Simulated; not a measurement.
# Single-point calculation of C₂HCl₂FZr

System: C₂HCl₂FZr, multiplicity 7.
Method: UKS HSE06/def2-SVP.

Some settings of this run were made unusual or wrong on purpose. The geometry comes from this level: PBE0-D4/def2-TZVP.

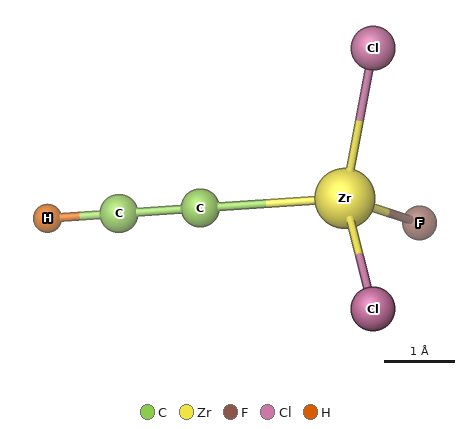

Figure 1. The input geometry (ball-and-stick view, seen at a tilt). Sticks mark near contacts.

## Input file
```yaml
crystal:
  periodic: [false, false, false]
  atoms:
    - {symbol: C, position_ang: [1.640440, -1.328483, 0.765260]}
    - {symbol: C, position_ang: [0.738204, -0.630677, 0.345722]}
    - {symbol: Zr, position_ang: [-0.869714, 0.598493, -0.403730]}
    - {symbol: F, position_ang: [-2.246925, -0.528660, -1.009404]}
    - {symbol: Cl, position_ang: [-0.055366, 1.885931, -2.162539]}
    - {symbol: Cl, position_ang: [-1.639837, 1.944738, 1.330820]}
    - {symbol: H, position_ang: [2.433188, -1.941342, 1.133850]}
basis:
  gaussian: {orbitals: def2-SVP}
magnetization: {spin_polarized: true, initial_magnetization: 6}
hamiltonian: {xc: {name: HSE06}}
```

Launched with:
```bash
dft run in.yaml --threads 4 --pin off --events-out ev --progress --plain --max-ram 10444MiB
```

## The program's output
```
Functional definition: HSE06
  name "HSE06"
  cite "Heyd, Scuseria & Ernzerhof, J. Chem. Phys. 118, 8207 (2003) doi:10.1063/1.1564060"
  cite "Krukau, Vydrov, Izmaylov & Scuseria, J. Chem. Phys. 125, 224106 (2006) doi:10.1063/1.2404663"
  cite "Heyd & Scuseria, J. Chem. Phys. 120, 7274 (2004) doi:10.1063/1.1668634"
  cite "Ernzerhof & Perdew, J. Chem. Phys. 109, 3313 (1998) doi:10.1063/1.476928"
  cite "Perdew, Burke & Ernzerhof, Phys. Rev. Lett. 77, 3865 (1996) doi:10.1103/PhysRevLett.77.3865"
  parent pbe
  parameter a = 0.25
  parameter omega = 0.11/bohr
  # The whole range is PBE's own exchange, as in plane waves. The composition of these papers is wPBEh.
  exchange = pbe_x - a*pbe_x_sr(omega) + a*exact_x_sr(omega)
  correlation = pbe_c
1115 factors; integrals over basis functions are off by at most 1.1e-3 eV
93 factors; integrals over basis functions are off by at most 2.0e-6 eV
mean field evaluation 1: about -31061.2002 eV, gradient 6.4e1 eV
mean field evaluation 2: about -30741.5320 eV, gradient 1.6e2 eV
mean field evaluation 4: about -31074.4194 eV, gradient 5.1e1 eV
mean field evaluation 8: about -31096.1524 eV, gradient 5.7e0 eV
mean field evaluation 16: about -31096.6685 eV, gradient 1.8e-1 eV
mean field evaluation 32: about -31096.6759 eV, gradient 1.6e-3 eV
mean field evaluation 64: about -31096.6732 eV, gradient 4.1e-1 eV
mean field evaluation 96: about -31096.5328 eV, gradient 2.0e0 eV
mean field -31096.67585557 eV, -1142.7817596082 hartree, gradient 1.6e-5 eV, S^2 12.018571; 10 other end points of the search recorded, 0 dependent functions left out
reference -31096.67593575 eV, -1142.7817625547 hartree; 37, 31 occupied and 77, 83 virtual orbitals, 1115 factors
Total energy: -31096.67593575 eV, -1142.7817625547 hartree
```

## What the run reported

| quantity | value |
| --- | --- |
| outcome | converged |
| total energy | −31096.6759 eV |
| ⟨S²⟩ | 12.019 |
| SCF solution under orbital rotations | stable |
| hardware | 4 threads of Arm Neoverse V1, 23 GiB of memory available, shared host |
| wall time | 18 s (CPU time 65 s) |
| peak memory | 0.57 GiB |

The input was spoiled on purpose: spin. The run converged all the same; its numbers are those of the faulty input and shouldn't be used.
